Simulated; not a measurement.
## CH4BrGaO (charge +1): single-point calculation

System: CH4BrGaO, charge +1, multiplicity 2.
Method: UKS r2SCAN0-d3bjatm/6-31G.

Some settings of this run were made unusual or wrong on purpose. The geometry comes from this level: PBE0-D4/def2-TZVP. Figures and captions count atoms from 1; the log counts them from 0 in places.

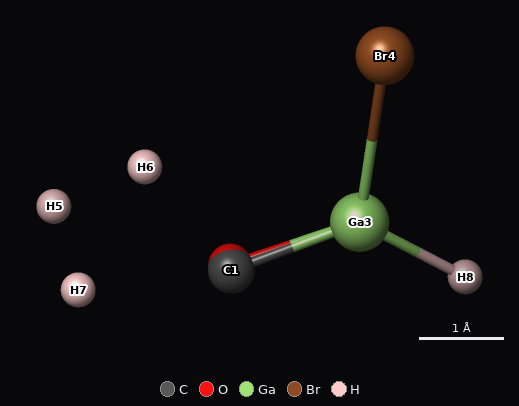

The input geometry (ball-and-stick view, seen at a tilt; atoms are numbered from 1 in the order of the input). Sticks mark near contacts.

### What the run reported

| quantity | value |
| --- | --- |
| outcome | converged |
| total energy | −118692.8833 eV |
| mean-field energy | −118692.8143 eV |
| dispersion energy | −0.0690 eV |
| ⟨S²⟩ | 1.269 |
| SCF solution under orbital rotations | stable |
| largest force (length of the vector) | 127036.364 eV/Å |
| hardware | 4 threads of Arm Neoverse V2, 23 GiB of memory available, shared host |
| wall time | 15 s (CPU time 55 s) |
| peak memory | 0.41 GiB |

### Diagnosis

This input holds a deliberate fault: two atoms are placed far too close. The run converged all the same; its numbers are those of the faulty input and shouldn't be used. ⟨S²⟩ is 1.27 against 0.75 for a pure state: the solution is spin-contaminated.

### The input
```yaml
crystal:
  periodic: [false, false, false]
  atoms:
    - {symbol: C, position_ang: [-0.287454, 0.396001, 0.642209]}
    - {symbol: O, position_ang: [-0.337454, 0.396001, 0.592209]}
    - {symbol: Ga, position_ang: [-0.585638, -1.214749, 0.746928]}
    - {symbol: Br, position_ang: [0.275027, -2.517552, -1.037210]}
    - {symbol: H, position_ang: [0.176801, 1.957517, -0.943002]}
    - {symbol: H, position_ang: [0.567343, 0.660315, -0.977289]}
    - {symbol: H, position_ang: [1.120019, 1.905444, 0.018565]}
    - {symbol: H, position_ang: [-1.379203, -1.948728, 1.916260]}
basis:
  gaussian: {orbitals: 6-31G, fitting: {mean_field: def2-universal-jkfit}}
total_charge: 1
magnetization: {spin_polarized: true, initial_magnetization: 1}
hamiltonian: {xc: {name: r2SCAN0}, dispersion: d3bjatm, pseudopotentials: {relativity: none}}
output: {forces: true}
```

Launch command:
```bash
dft run in.yaml --threads 4 --pin off --events-out ev --progress --plain --max-ram 10444MiB
```

### Output
```
Functional definition: r2SCAN0
  name "r2SCAN0"
  cite "Bursch, Neugebauer, Ehlert & Grimme, J. Chem. Phys. 156, 134105 (2022) doi:10.1063/5.0086040"
  cite "Furness, Kaplan, Ning, Perdew & Sun, J. Phys. Chem. Lett. 11, 8208 (2020) doi:10.1021/acs.jpclett.0c02405"
  cite "Furness, Kaplan, Ning, Perdew & Sun, J. Phys. Chem. Lett. 11, 9248 (2020) doi:10.1021/acs.jpclett.0c03077"
  parent r2scan
  parameter a = 0.25
  parameter k0 = 0.174
  parameter k1 = 0.065
  parameter a1 = 4.9479
  exchange = (1 - a)*r2scan_x(k0 = k0, k1 = k1, a1 = a1) + a*exact_x
  correlation = r2scan_c
756 factors; integrals over basis functions are off by at most 1.2e-1 eV
mean field evaluation 1: about -118684.3199 eV, gradient 4.5e1 eV
mean field evaluation 2: about -118601.1092 eV, gradient 7.8e1 eV
mean field evaluation 4: about -118691.0838 eV, gradient 7.6e0 eV
mean field evaluation 8: about -118691.6958 eV, gradient 4.2e-1 eV
mean field evaluation 16: about -118692.6782 eV, gradient 3.2e-2 eV
mean field evaluation 32: about -118691.8058 eV, gradient 1.0e0 eV
mean field evaluation 64: about -118692.8142 eV, gradient 3.4e-2 eV
mean field -118692.81431521 eV, -4361.8804732049 hartree, gradient 3.2e-5 eV, S^2 1.269481; 5 other end points of the search recorded, 0 dependent functions left out
the calculation of the forces begins
reference -118692.81433126 eV, -4361.8804737947 hartree; 42, 41 occupied and 42, 43 virtual orbitals, 756 factors
Total energy: -118692.88330397 eV, -4361.8830084952 hartree
Atom 0 at    -0.287454     0.396001     0.642209 Å, force 89829.632933   -36.976908 89826.006490 eV/Å
Atom 1 at    -0.337454     0.396001     0.592209 Å, force -89825.846226    63.043949 -89830.680624 eV/Å
Atom 2 at    -0.585638    -1.214749     0.746928 Å, force    -2.024529   -23.859212     1.558333 eV/Å
Atom 3 at     0.275027    -2.517552    -1.037210 Å, force    -0.347398    -0.487177     0.789394 eV/Å
Atom 4 at     0.176801     1.957517    -0.943002 Å, force     1.189400    -1.778875     1.930757 eV/Å
Atom 5 at     0.567343     0.660315    -0.977289 Å, force    -1.446878    -1.102748    -0.248701 eV/Å
Atom 6 at     1.120019     1.905444     0.018565 Å, force    -1.392372     0.977459     0.718482 eV/Å
Atom 7 at    -1.379203    -1.948728     1.916260 Å, force     0.235069     0.183512    -0.074131 eV/Å
Dipole moment:    -0.169690     1.792425     0.387581 e Å
```
